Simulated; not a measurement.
**TaRu: candidate structures**

Which of 2 starting structures gives the lowest energy for TaRu? Each is relaxed alike.

Program: an electronic-structure code. Level of theory: DFT r2SCAN, scalar-relativistic, plane waves, PAW. These are calculated values, not measurements.

### 1 The structure to begin with

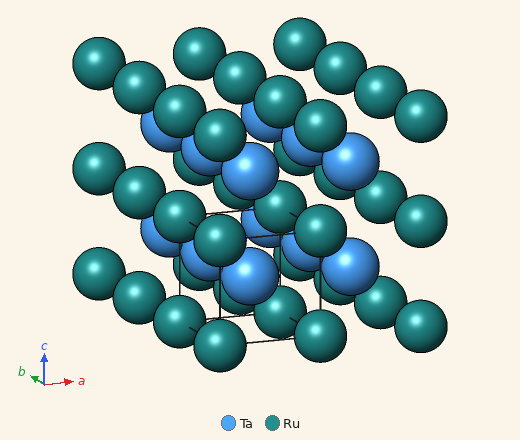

The starting structure, seen slightly off an axis (tantalum blue, ruthenium teal). 2×3×2 cells are drawn. Atoms on the faces are drawn again on the opposite ones.

Coordinates:

```cif
data_structure
_symmetry_space_group_name_H-M 'P 1'
_symmetry_Int_Tables_number 1
_cell_length_a 3.1870
_cell_length_b 3.1870
_cell_length_c 3.1870
_cell_angle_alpha 90.000
_cell_angle_beta 90.000
_cell_angle_gamma 90.000
_cell_volume 32.37
loop_
_atom_site_label
_atom_site_type_symbol
_atom_site_fract_x
_atom_site_fract_y
_atom_site_fract_z
_atom_site_occupancy
Ta1 Ta 0.50000 0.50000 0.50000 1
Ru1 Ru 0.00000 0.00000 0.00000 1
```

This is candidate A: structure reported for this formula (Pm-3m, No. 221).

### 2 Probe: one point at the start (candidate A)

The input, input.yaml:

```yaml
crystal:
  lattice:
    - [3.187, 0.0, 0.0]
    - [0.0, 3.187, 0.0]
    - [0.0, 0.0, 3.187]
  atoms:
    - { symbol: Ta, position: [0.5, 0.5, 0.5] }
    - { symbol: Ru, position: [0.0, 0.0, 0.0] }
basis:
  ecutwfc: 500
kpoints:
  mp_grid: { grid: [6, 6, 6] }
hamiltonian:
  xc: r2scan
scf:
  occupations: { method: gaussian, width: 0.1 }
  lower_state_search: "off"
output:
  forces: true
  stress: true
  eigenvalues: true
```

Launch:

```console
> dft run input.yaml --threads 1 --pin off --max-ram 3072MiB --backend cpu --events-out ev --progress --plain --runs-dir out
```

What it wrote, cut to the lines that bear on the results:

```text
Warning: RAYON_NUM_THREADS=1 ignored (pool sized by the plan → 1); use --threads N
[...]
Pseudopotentials: kind: paw
Pseudopotential: Ta, paw, valence charge 13, recommended cutoff 500 eV (meta_gga), Ta.paw
Pseudopotential: Ru, paw, valence charge 16, recommended cutoff 500 eV (meta_gga), Ru.paw
Functional definition: r2SCAN
[...]
Crystal: 2 atoms, lattice volume = 32.370 Å³
Basis set: ecut = 500 eV, 799 PW (Γ), exchange–correlation on 96×96×96 points (64 copies of the dense FFT grid, shifted against one another)
Bands: 19, of which v1, the nominal top of the filled ones, is band 15 counted from 1 (14 counted from 0)
Symmetry: 48 space group operations
[...]
SCF converged after 9 iterations
Free energy (F): -15835.646847 eV
[...]
E sigma→0 (E₀):  -15835.638471 eV
Entropy (-TS):   -0.016751 eV (-8.376 meV/atom)
Fermi energy:    21.045129 eV
[...]
--- Forces (eV/Å), atoms counted from 1 ---
  atom   1  Ta     0.00000000     0.00000000    -0.00000000
  atom   2  Ru    -0.00000000     0.00000000    -0.00000000
[...]
--- Stress (GPa, compression-positive) ---
       -7.809972       0.000000       0.000000
        0.000000      -7.809972       0.000000
        0.000000       0.000000      -7.809972
  P = ⅓ Tr σ = -7.8100 GPa (-78.100 kbar)
--- Band table (eV; the first three rows and the last of 20) ---
  k-point 0: bands = ["-54.3705", "-49.5768", "-23.5620", "-23.5620", "-23.5620", "-15.2496", "-15.2496", "-15.2496", "11.7862", "14.9567", "14.9567", "18.5306", "18.5306", "18.5306", "22.1335", "22.1335", "25.1692", "25.1692", "25.1692"]
[...]
```

It took 3.4 s on 1 thread of Arm Neoverse V1, shared host; peak memory 0.34 GiB.

The probe gives pressure -7.8 GPa, largest force 0.00 eV/Å, gap on this mesh none (metal). With stress or forces this large, a rough relaxation on a coarse mesh goes ahead of the careful one.

### 3 A loose first relaxation (candidate A)

input.yaml: that of step 2 with these lines changed.

```diff
@@ -21 +21,6 @@
   eigenvalues: true
+relax:
+  adjacent_minimum: "off"
+  f_tol: 0.04
+  max_steps: 70
+  cell: { stress_tol: 0.4 }
```

Launch:

```console
> dft run input.yaml --threads 1 --pin off --max-ram 3072MiB --backend cpu --events-out ev --progress --plain --runs-dir out
```

What it wrote:

```text
Warning: RAYON_NUM_THREADS=1 ignored (pool sized by the plan → 1); use --threads N
Engine: dft, aarch64-unknown-linux-gnu
[... 4 set-up lines as earlier in the session ...]
  parameter k0 = 0.174
  parameter k1 = 0.065
  parameter a1 = 4.9479
  exchange = r2scan_x(k0 = k0, k1 = k1, a1 = a1)
  correlation = r2scan_c
Crystal: 2 atoms, lattice volume = 32.370 Å³
Basis set: ecut = 500 eV, 799 PW (Γ), exchange–correlation on 96×96×96 points (64 copies of the dense FFT grid, shifted against one another)
Bands: 19, of which v1, the nominal top of the filled ones, is band 15 counted from 1 (14 counted from 0)
[... 1 set-up line as earlier in the session ...]
Space group: Pm-3m (ITA 221), of the structure as read, at distance tolerance 3.2e-5 Å
k-points: 20 of 216
Non-local potential: Ta, projectors of the file, l = 0: 3, l = 1: 2, l = 2: 2, l = 3: 1
Non-local potential: Ru, projectors of the file, l = 0: 3, l = 1: 2, l = 2: 2, l = 3: 1
PAW form: soft (Blöchl's): semilocal exchange-correlation on the pseudo side does not see the compensation charge
PAW frozen core: Ta, regenerated for the run's functional (the file was generated under x = pbe(κ = 0.804, μ = 0.2195149727645171), c = pbe(β = 0.06672455060314922))
PAW frozen core: Ru, regenerated for the run's functional (the file was generated under x = pbe(κ = 0.804, μ = 0.2195149727645171), c = pbe(β = 0.06672455060314922))
PAW one-centre angular grid: Ta, 590 points (default); XC on 160 Gauss nodes
PAW one-centre angular grid: Ru, 590 points (default); XC on 160 Gauss nodes
Initial density: superposition of atomic densities (neutral atoms: chi_scale 0, normalization atom), corrected by the library's trained network
Initial wavefunctions: pseudopotential atomic-orbital guess
Functional: x = r2scan, c = r2scan; τ floored in thin density (d = 2e-4 eV/Å³)
SCF iter   1: F=-15835.641144 eV  HF=-15835.628793 eV  |F-HF|=1.24e-2  |Δ(HF+E_count)|=         —  Δρ=1.00e-2  dr2=1.11e-2  dr2_τ=3.11e-2  ethr=1.77e-3  ⟨swp⟩=5.2  Hψ=1751  notcnv=0
preconditioner: auto → none  [metal: Δε(μ)=0.082 eV  Ē_g=5.727 eV  σ=0.100 eV  W_gap=0.39  n_scr=6 (ndim 8)  ℏωp=23.5 eV  f_vac=0.000  D(μ)=3.31/eV (n_scr^D=32)  sad-step TF]
SCF iter   2: F=-15835.639029 eV  HF=-15835.646615 eV  |F-HF|=7.59e-3  |Δ(HF+E_count)|=   1.78e-2  Δρ=6.17e-3  dr2=1.27e-2  dr2_τ=9.59e-4  ethr=3.84e-5  ⟨swp⟩=2.1  Hψ=879  notcnv=0
SCF iter   3: F=-15835.604678 eV  HF=-15835.651473 eV  |F-HF|=4.68e-2  |Δ(HF+E_count)|=   4.86e-3  Δρ=1.06e-2  dr2=5.32e-2  dr2_τ=4.70e-3  ethr=3.84e-5  ⟨swp⟩=2.0  Hψ=591  notcnv=0  recentre
SCF iter   4: F=-15835.646555 eV  HF=-15835.646007 eV  |F-HF|=5.48e-4  |Δ(HF+E_count)|=   5.47e-3  Δρ=4.80e-3  dr2=2.18e-3  dr2_τ=2.27e-4  ethr=3.84e-5  ⟨swp⟩=2.0  Hψ=578  notcnv=0
SCF iter   5: F=-15835.646700 eV  HF=-15835.646576 eV  |F-HF|=1.24e-4  |Δ(HF+E_count)|=   5.69e-4  Δρ=2.33e-3  dr2=5.21e-4  dr2_τ=8.07e-5  ethr=7.52e-6  ⟨swp⟩=1.5  Hψ=559  notcnv=0
SCF iter   6: F=-15835.646573 eV  HF=-15835.646865 eV  |F-HF|=2.92e-4  |Δ(HF+E_count)|=   2.89e-4  Δρ=8.10e-4  dr2=3.68e-4  dr2_τ=1.82e-5  ethr=1.80e-6  ⟨swp⟩=2.4  Hψ=667  notcnv=0
SCF iter   7: F=-15835.646834 eV  HF=-15835.646844 eV  |F-HF|=1.04e-5  |Δ(HF+E_count)|=   2.06e-5  Δρ=1.68e-4  dr2=1.41e-5  dr2_τ=2.26e-7  ethr=1.27e-6  ⟨swp⟩=1.0  Hψ=456  notcnv=0
SCF iter   8: F=-15835.646847 eV  HF=-15835.646847 eV  |F-HF|=7.05e-8  |Δ(HF+E_count)|=   2.86e-6  Δρ=2.02e-5  dr2=1.17e-7  dr2_τ=2.75e-8  ethr=3.45e-10  ⟨swp⟩=4.7  Hψ=1605  notcnv=0
SCF iter   9: F=-15835.646847 eV  HF=-15835.646847 eV  |F-HF|=5.05e-8  |Δ(HF+E_count)|=   1.40e-8  Δρ=1.07e-5  dr2=6.37e-8  dr2_τ=3.13e-9  ethr=3.45e-10  ⟨swp⟩=3.6  Hψ=1068  notcnv=0
SCF 1 converged in 9 iterations: F = -15835.646847 eV  dr2 = 6.37e-8
relax step   1: F+E_penalty+E_count = -15835.64684709 eV  Δ(F+E_penalty+E_count) = +0.000e0 eV  max|allowed force component| = 5.982e-30 eV/Å  Δτ_max = 0.0000 Å  P = -7.810 GPa  Ω = 32.370 Å³  (9 SCF iters, dr2 threshold 1.00e-7 eV, accepted)
Crystal: 2 atoms, lattice volume = 29.042 Å³
Basis set: ecut = 500 eV, 739 PW (Γ), exchange–correlation on 96×96×96 points (64 copies of the dense FFT grid, shifted against one another)
Initial density: handed on by an earlier stage of this run
Initial wavefunctions: those handed on with the density
iter 1 solved again at ethr=2.21e-3 eV; its pass at ethr=3.10e-3 eV (dr2=6.40e-1 eV) is discarded
SCF iter   1: F=-15834.985420 eV  HF=-15835.181070 eV  |F-HF|=1.96e-1  |Δ(HF+E_count)|=         —  Δρ=3.47e-2  dr2=6.38e-1  dr2_τ=3.93e-1  ethr=2.21e-3  ⟨swp⟩=1.0  Hψ=2295  notcnv=0
preconditioner: auto → none  [insulator: Δε(μ)=0.121 eV  Ē_g=6.412 eV  σ=0.100 eV  W_gap=0.61  n_scr=6 (ndim 8)  ℏωp=24.8 eV  f_vac=0.000  D(μ)=2.37/eV (n_scr^D=26)  ε∞_Penn≈16.0]
SCF iter   2: F=-15832.259419 eV  HF=-15836.081874 eV  |F-HF|=3.82e0  |Δ(HF+E_count)|=   9.01e-1  Δρ=9.35e-2  dr2=4.28e0  dr2_τ=3.84e-1  ethr=2.20e-3  ⟨swp⟩=3.1  Hψ=865  notcnv=0  recentre
SCF iter   3: F=-15835.499089 eV  HF=-15835.500362 eV  |F-HF|=1.27e-3  |Δ(HF+E_count)|=   5.82e-1  Δρ=4.55e-3  dr2=4.88e-3  dr2_τ=9.53e-4  ethr=2.20e-3  ⟨swp⟩=2.5  Hψ=802  notcnv=0  defer=8
SCF iter   4: F=-15835.500911 eV  HF=-15835.501627 eV  |F-HF|=7.16e-4  |Δ(HF+E_count)|=   1.26e-3  Δρ=2.44e-3  dr2=1.61e-3  dr2_τ=2.71e-4  ethr=1.68e-5  ⟨swp⟩=2.0  Hψ=749  notcnv=0  defer=8
SCF iter   5: F=-15835.501794 eV  HF=-15835.501948 eV  |F-HF|=1.54e-4  |Δ(HF+E_count)|=   3.22e-4  Δρ=7.45e-4  dr2=2.19e-4  dr2_τ=1.02e-5  ethr=5.56e-6  ⟨swp⟩=1.2  Hψ=458  notcnv=0  defer=8
SCF iter   6: F=-15835.501943 eV  HF=-15835.501949 eV  |F-HF|=6.02e-6  |Δ(HF+E_count)|=   1.12e-6  Δρ=1.40e-4  dr2=7.86e-6  dr2_τ=3.04e-7  ethr=7.54e-7  ⟨swp⟩=1.4  Hψ=463  notcnv=0  defer=8
SCF iter   7: F=-15835.501947 eV  HF=-15835.501949 eV  |F-HF|=1.17e-6  |Δ(HF+E_count)|=   8.44e-7  Δρ=5.77e-5  dr2=1.51e-6  dr2_τ=7.29e-8  ethr=2.71e-8  ⟨swp⟩=1.5  Hψ=401  notcnv=0  defer=8
SCF iter   8: F=-15835.501948 eV  HF=-15835.501949 eV  |F-HF|=1.03e-7  |Δ(HF+E_count)|=   1.30e-8  Δρ=1.66e-5  dr2=1.29e-7  dr2_τ=1.33e-8  ethr=6.90e-10  ⟨swp⟩=5.6  Hψ=1598  notcnv=0
SCF 2 converged in 8 iterations: F = -15835.501948 eV  dr2 = 1.29e-7
relax step   2: F+E_penalty+E_count = -15835.50194847 eV  Δ(F+E_penalty+E_count) = +1.449e-1 eV  max|allowed force component| = 2.334e-30 eV/Å  Δτ_max = 0.0000 Å  P = +25.025 GPa  Ω = 29.042 Å³  energy of the carried Pulay correction = +1.855e-3 eV  (8 SCF iters, dr2 threshold 2.00e-7 eV, rejected (line search))
Crystal: 2 atoms, lattice volume = 31.511 Å³
iter 1 solved again at ethr=2.15e-3 eV; its pass at ethr=3.10e-3 eV (dr2=6.25e-1 eV) is discarded
SCF iter   1: F=-15835.159644 eV  HF=-15835.409190 eV  |F-HF|=2.50e-1  |Δ(HF+E_count)|=         —  Δρ=3.31e-2  dr2=6.22e-1  dr2_τ=2.39e-1  ethr=2.15e-3  ⟨swp⟩=1.0  Hψ=2263  notcnv=0
preconditioner: auto → none  [metal: Δε(μ)=0.027 eV  Ē_g=5.941 eV  σ=0.100 eV  W_gap=0.15  n_scr=6 (ndim 8)  ℏωp=23.9 eV  f_vac=0.000  D(μ)=3.17/eV (n_scr^D=32)]
SCF iter   2: F=-15830.625460 eV  HF=-15836.407211 eV  |F-HF|=5.78e0  |Δ(HF+E_count)|=   9.98e-1  Δρ=1.07e-1  dr2=6.45e0  dr2_τ=5.20e-1  ethr=2.15e-3  ⟨swp⟩=2.9  Hψ=856  notcnv=0  recentre
SCF iter   3: F=-15835.662611 eV  HF=-15835.671976 eV  |F-HF|=9.37e-3  |Δ(HF+E_count)|=   7.35e-1  Δρ=6.28e-3  dr2=1.29e-2  dr2_τ=1.20e-3  ethr=2.15e-3  ⟨swp⟩=2.5  Hψ=858  notcnv=0  defer=3
SCF iter   4: F=-15835.668344 eV  HF=-15835.672164 eV  |F-HF|=3.82e-3  |Δ(HF+E_count)|=   1.88e-4  Δρ=3.61e-3  dr2=4.78e-3  dr2_τ=5.83e-4  ethr=4.45e-5  ⟨swp⟩=2.0  Hψ=748  notcnv=0  defer=3
SCF iter   5: F=-15835.667394 eV  HF=-15835.672135 eV  |F-HF|=4.74e-3  |Δ(HF+E_count)|=   2.85e-5  Δρ=3.73e-3  dr2=5.67e-3  dr2_τ=2.12e-4  ethr=1.65e-5  ⟨swp⟩=1.0  Hψ=457  notcnv=0  defer=3
SCF iter   6: F=-15835.670495 eV  HF=-15835.671586 eV  |F-HF|=1.09e-3  |Δ(HF+E_count)|=   5.49e-4  Δρ=1.80e-3  dr2=1.31e-3  dr2_τ=4.75e-5  ethr=1.65e-5  ⟨swp⟩=1.0  Hψ=457  notcnv=0  defer=3
SCF iter   7: F=-15835.671400 eV  HF=-15835.671440 eV  |F-HF|=3.91e-5  |Δ(HF+E_count)|=   1.47e-4  Δρ=3.32e-4  dr2=4.72e-5  dr2_τ=1.48e-6  ethr=4.53e-6  ⟨swp⟩=1.2  Hψ=470  notcnv=0  defer=3
SCF iter   8: F=-15835.671441 eV  HF=-15835.671441 eV  |F-HF|=4.23e-7  |Δ(HF+E_count)|=   1.91e-6  Δρ=3.42e-5  dr2=5.08e-7  dr2_τ=3.43e-8  ethr=1.63e-7  ⟨swp⟩=2.0  Hψ=544  notcnv=0  defer=3
SCF iter   9: F=-15835.671440 eV  HF=-15835.671440 eV  |F-HF|=9.48e-10  |Δ(HF+E_count)|=   1.74e-6  Δρ=2.38e-6  dr2=1.53e-9  dr2_τ=8.73e-10  ethr=1.75e-9  ⟨swp⟩=2.1  Hψ=543  notcnv=0  defer=3
SCF iter  10: F=-15835.671440 eV  HF=-15835.671440 eV  |F-HF|=1.31e-10  |Δ(HF+E_count)|=  7.17e-10  Δρ=6.06e-7  dr2=1.57e-10  dr2_τ=1.40e-11  ethr=4.41e-12  ⟨swp⟩=5.4  Hψ=1415  notcnv=0
SCF 3 converged in 10 iterations: F = -15835.671440 eV  dr2 = 1.57e-10
relax step   3: F+E_penalty+E_count = -15835.67143974 eV  Δ(F+E_penalty+E_count) = -2.459e-2 eV  max|allowed force component| = 3.445e-29 eV/Å  Δτ_max = 0.0000 Å  P = -1.029 GPa  Ω = 31.511 Å³  energy of the carried Pulay correction = +4.602e-4 eV  (10 SCF iters, accepted)
Crystal: 2 atoms, lattice volume = 31.392 Å³
iter 1 solved again at ethr=4.83e-6 eV; its pass at ethr=3.10e-3 eV (dr2=1.40e-3 eV) is discarded
SCF iter   1: F=-15835.670739 eV  HF=-15835.671368 eV  |F-HF|=6.29e-4  |Δ(HF+E_count)|=         —  Δρ=1.56e-3  dr2=1.40e-3  dr2_τ=4.88e-4  ethr=4.83e-6  ⟨swp⟩=1.2  Hψ=1821  notcnv=0
preconditioner: auto → none  [metal: Δε(μ)=0.093 eV  Ē_g=5.925 eV  σ=0.100 eV  W_gap=0.42  n_scr=6 (ndim 8)  ℏωp=23.9 eV  f_vac=0.000  D(μ)=3.05/eV (n_scr^D=32)]
SCF iter   2: F=-15835.657449 eV  HF=-15835.673698 eV  |F-HF|=1.62e-2  |Δ(HF+E_count)|=   2.33e-3  Δρ=5.76e-3  dr2=1.83e-2  dr2_τ=1.43e-3  ethr=4.82e-6  ⟨swp⟩=2.1  Hψ=717  notcnv=0  recentre
SCF iter   3: F=-15835.671884 eV  HF=-15835.671890 eV  |F-HF|=5.94e-6  |Δ(HF+E_count)|=   1.81e-3  Δρ=1.98e-4  dr2=1.15e-5  dr2_τ=1.44e-6  ethr=4.82e-6  ⟨swp⟩=2.0  Hψ=596  notcnv=0
SCF iter   4: F=-15835.671864 eV  HF=-15835.671894 eV  |F-HF|=3.00e-5  |Δ(HF+E_count)|=   4.68e-6  Δρ=2.49e-4  dr2=3.46e-5  dr2_τ=2.51e-6  ethr=3.97e-8  ⟨swp⟩=2.0  Hψ=641  notcnv=0
SCF iter   5: F=-15835.671890 eV  HF=-15835.671891 eV  |F-HF|=1.38e-6  |Δ(HF+E_count)|=   2.71e-6  Δρ=5.78e-5  dr2=1.71e-6  dr2_τ=7.71e-8  ethr=3.97e-8  ⟨swp⟩=1.4  Hψ=409  notcnv=0
SCF iter   6: F=-15835.671891 eV  HF=-15835.671891 eV  |F-HF|=3.23e-8  |Δ(HF+E_count)|=   8.65e-8  Δρ=7.77e-6  dr2=3.63e-8  dr2_τ=2.92e-9  ethr=6.90e-10  ⟨swp⟩=3.5  Hψ=1430  notcnv=0
SCF 4 converged in 6 iterations: F = -15835.671891 eV  dr2 = 3.63e-8
relax step   4: F+E_penalty+E_count = -15835.67189138 eV  Δ(F+E_penalty+E_count) = -4.516e-4 eV  max|allowed force component| = 1.972e-30 eV/Å  Δτ_max = 0.0000 Å  P = -0.010 GPa  Ω = 31.392 Å³  energy of the carried Pulay correction = +5.250e-4 eV  (6 SCF iters, dr2 threshold 2.00e-7 eV, accepted)
Initial wavefunctions: pseudopotential atomic-orbital guess (no wavefunctions were taken with the density)
iter 1 solved again at ethr=5.25e-8 eV; its pass at ethr=3.10e-3 eV (dr2=1.52e-5 eV) is discarded
SCF iter   1: F=-15835.671419 eV  HF=-15835.671418 eV  |F-HF|=3.57e-7  |Δ(HF+E_count)|=         —  Δρ=8.78e-5  dr2=3.15e-7  dr2_τ=3.13e-6  ethr=5.25e-8  ⟨swp⟩=3.2  Hψ=2927  notcnv=0
preconditioner: auto → none  [metal: Δε(μ)=0.094 eV  Ē_g=5.927 eV  σ=0.100 eV  W_gap=0.44  n_scr=6 (ndim 8)  ℏωp=23.9 eV  f_vac=0.000  D(μ)=3.13/eV (n_scr^D=32)]
SCF iter   2: F=-15835.671420 eV  HF=-15835.671420 eV  |F-HF|=2.64e-8  |Δ(HF+E_count)|=   1.95e-6  Δρ=4.43e-5  dr2=1.40e-7  dr2_τ=8.51e-8  ethr=1.09e-9  ⟨swp⟩=2.3  Hψ=566  notcnv=0
SCF iter   3: F=-15835.671419 eV  HF=-15835.671421 eV  |F-HF|=1.29e-6  |Δ(HF+E_count)|=   2.22e-7  Δρ=5.43e-5  dr2=1.48e-6  dr2_τ=1.18e-7  ethr=4.83e-10  ⟨swp⟩=2.0  Hψ=662  notcnv=0  recentre
SCF iter   4: F=-15835.671420 eV  HF=-15835.671420 eV  |F-HF|=6.13e-9  |Δ(HF+E_count)|=   1.28e-7  Δρ=5.58e-6  dr2=9.87e-9  dr2_τ=1.48e-9  ethr=4.83e-10  ⟨swp⟩=2.0  Hψ=515  notcnv=0
SCF iter   5: F=-15835.671420 eV  HF=-15835.671420 eV  |F-HF|=3.46e-11  |Δ(HF+E_count)|=   1.03e-9  Δρ=1.12e-6  dr2=1.68e-10  dr2_τ=9.04e-11  ethr=4.41e-12  ⟨swp⟩=3.4  Hψ=1469  notcnv=0
SCF 5 converged in 5 iterations: F = -15835.671420 eV  dr2 = 1.68e-10
relax step   5: F+E_penalty+E_count = -15835.67142044 eV  Δ(F+E_penalty+E_count) = +4.709e-4 eV  max|allowed force component| = 2.827e-30 eV/Å  Δτ_max = 0.0000 Å  P = -0.022 GPa  Ω = 31.392 Å³  stress off target by 2.17e-2 GPa  SCF on the basis re-selected at this cell (its energy is not comparable with the rows above)  (5 SCF iters)
basis re-selected at this cell: Δ(F+E_penalty+E_count) = +4.709e-4 eV, ΔP = -0.012 GPa vs the last step (what re-selecting the basis moved, of the pressure what is left beyond the Pulay correction that the steps carried, after the strain that the cell walked since its last selection, with what the two solves' SCF thresholds leave and, on support functions, any second-order correction that the steps lacked; it is no measure of the basis error at this ecutwfc). This SCF's stress stands 2.17e-2 GPa from its target on what of the cell is left free (relax.cell.stress_tol is 4.00e-1 GPa) and its largest allowed force component is 2.83e-30 eV/Å (relax.f_tol is 4.00e-2 eV/Å): within both
SCF converged after 5 iterations
Free energy (F): -15835.671420 eV
Harris-Foulkes:  -15835.671420 eV  (|F-HF|=3.46e-11)
Internal energy: -15835.655790 eV  (E = F + TS)
E sigma→0 (E₀):  -15835.663605 eV
Entropy (-TS):   -0.015630 eV (-7.815 meV/atom)
Fermi energy:    21.815614 eV
--- Per-component energies (eV) ---
  E_band       = -196.111253
  E_kinetic    = 881.664069
  E_local      = -1911.519199  (includes V_loc(G=0)·N_el)
  E_nonlocal   = 357.504385
  E_hartree    = 642.406965
  E_xc         = -389.089415
  E_vxc        = -489.573450  (∫ρ·V_xc dr)
  E_paw        = -11901.990854  (= ΣΔE_a)
  E_vpaw       = -349.043627  (= ΣTr[D̂ρ^β])
  E_aug_tail   = 0.000145  (compensation charges beyond the density's cutoff)
  E_vtau       = 30.042072  (kinetic-family band-sum trace: ∫τ·v_τ [+ j·A + Jᵃ·Aᵃ] dr)
  E_ewald      = -3513.564649
  E_core_change = -1.067236  (= ΣΔE_core)
  E_smearing   = -0.015630  (= −TS)
  E_closure    = 0.000000  (closes the sum)
  Σ components = -15835.671420   (vs F -15835.671420, Δ=0.00e0)
--- Forces (eV/Å), atoms counted from 1 ---
  atom   1  Ta    -0.00000000    -0.00000000    -0.00000000
  atom   2  Ru     0.00000000    -0.00000000     0.00000000
  max |Σ_I F_I| component: 4.86e-30 eV/Å
--- Stress (GPa, compression-positive) ---
       -0.021676      -0.000000       0.000000
       -0.000000      -0.021676       0.000000
       -0.000000       0.000000      -0.021676
  P = ⅓ Tr σ = -0.0217 GPa (-0.217 kbar)
--- Band table (eV; the first three rows and the last of 20) ---
  k-point 0: bands = ["-53.6676", "-48.7357", "-22.8643", "-22.8643", "-22.8643", "-14.4163", "-14.4163", "-14.4163", "12.3858", "15.4574", "15.4574", "19.1958", "19.1958", "19.1958", "22.9307", "22.9307", "26.1097", "26.1097", "26.1097"]
  k-point 1: bands = ["-53.6647", "-48.7331", "-22.8923", "-22.8588", "-22.8588", "-14.5128", "-14.4168", "-14.4168", "13.0282", "15.7868", "15.9284", "19.1387", "19.1387", "19.3990", "22.1925", "23.1700", "24.4927", "24.4927", "25.6872"]
  k-point 2: bands = ["-53.6590", "-48.7278", "-22.9477", "-22.8477", "-22.8477", "-14.7015", "-14.4179", "-14.4179", "14.6807", "16.7153", "16.7986", "19.1009", "19.1009", "19.8873", "20.5356", "22.5805", "22.5805", "23.2536", "24.7876"]
  k-point 19: bands = ["-53.6388", "-48.6932", "-22.9557", "-22.9557", "-22.9557", "-14.7242", "-14.7242", "-14.7242", "17.6420", "17.6420", "17.6420", "18.6201", "18.6201", "18.6201", "21.5690", "21.5690", "26.4077", "26.4077", "29.4440"]
--- Relaxed structure (4 steps of the walk, 3 accepted, 1 SCFs on fresh bases) ---
  F+E_penalty+E_count = -15835.67142044 eV   max|allowed force component| = 2.827e-30 eV/Å   (the final SCF, on the basis selected at the relaxed cell)
  cell:  # Å, volume = 31.3924 Å³
    - [3.154578647980094, -8.024708101613482e-36, 1.6049416203226965e-35]
    - [-8.024708101613482e-36, 3.154578647980094, 0.0]
    - [1.6049416203226965e-35, 0.0, 3.154578647980094]
  atoms:
    - { symbol: Ta, position: [0.5, 0.5, 0.5] }
    - { symbol: Ru, position: [1.431289124115892e-49, 1.431289124115892e-49, 2.862578248231784e-49] }
```

Run time: 13 s. Hardware: 1 thread of Arm Neoverse V1, shared host; peak memory 0.36 GiB.

Relaxation path:

```csv
step,energy from step 1 (eV/cell),largest force component (eV/Å),pressure (GPa),volume (Å³)
1,0.0000,0.0000,-7.81,32.37
2,0.1449,0.0000,25.03,29.04
3,-0.0246,0.0000,-1.03,31.51
4,-0.0250,0.0000,-0.01,31.39
5,-0.0246,0.0000,-0.02,31.39
```

Step 1 is the start. Step 5 repeats the geometry before it on a plane-wave basis chosen anew for that cell, so its energy need not be comparable with the rows above. Step 2 was tried and not accepted.

|  | before | after | change |
| --- | --- | --- | --- |
| a (Å) | 3.187 | 3.155 | -1.0 % |
| b (Å) | 3.187 | 3.155 | -1.0 % |
| c (Å) | 3.187 | 3.155 | -1.0 % |
| volume (Å³/atom) | 16.19 | 15.70 | -3.0 % |
| shortest distance (Å) | 2.760 | 2.732 | -1.0 % |
| space group (0.01 Å) | Pm-3m | Pm-3m | same |

Forces and stress were held to the start's 48 operations: a distortion of lower symmetry was not tested.

[end of part 1 of 3]
